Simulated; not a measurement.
# How the atoms sit in TlS

TlS (space group I4/mcm, No. 140), with a = 7.713 Å and c = 6.811 Å. This is the relaxed structure, by PBEsol.

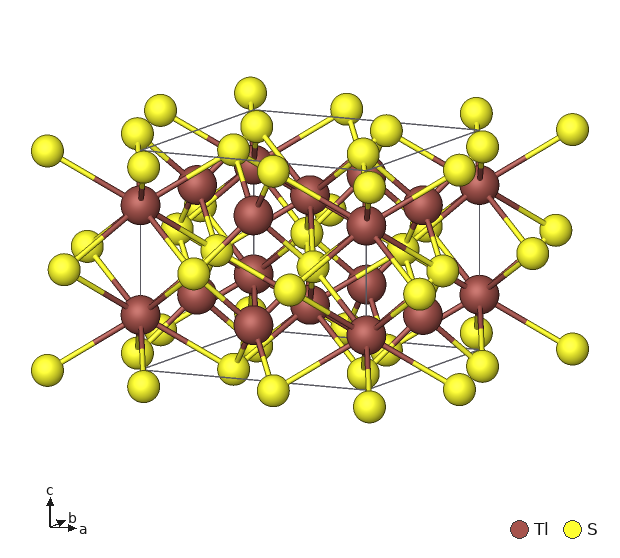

The frame is the conventional cell. Atoms beyond the cell are drawn where they complete the neighbours of those inside.

Of the 8 Tl atoms in the cell, 4 have four S neighbours, 2.57 Å away. The other 4 have eight S neighbours, 3.31 Å away, at the corners of a square antiprism. Each S is bound to six Tl. Taken together, the bonds run through the whole crystal in three dimensions.

The conventional cell holds 8 formula units in 405.2 Å³, which makes a density of 7.75 g/cm³.

Run time: 28 s on 4 threads of Arm Neoverse V2, shared host (cell relaxation, PBEsol, TlS, 8 atoms, k-mesh 8×8×8, cutoff 420 eV).
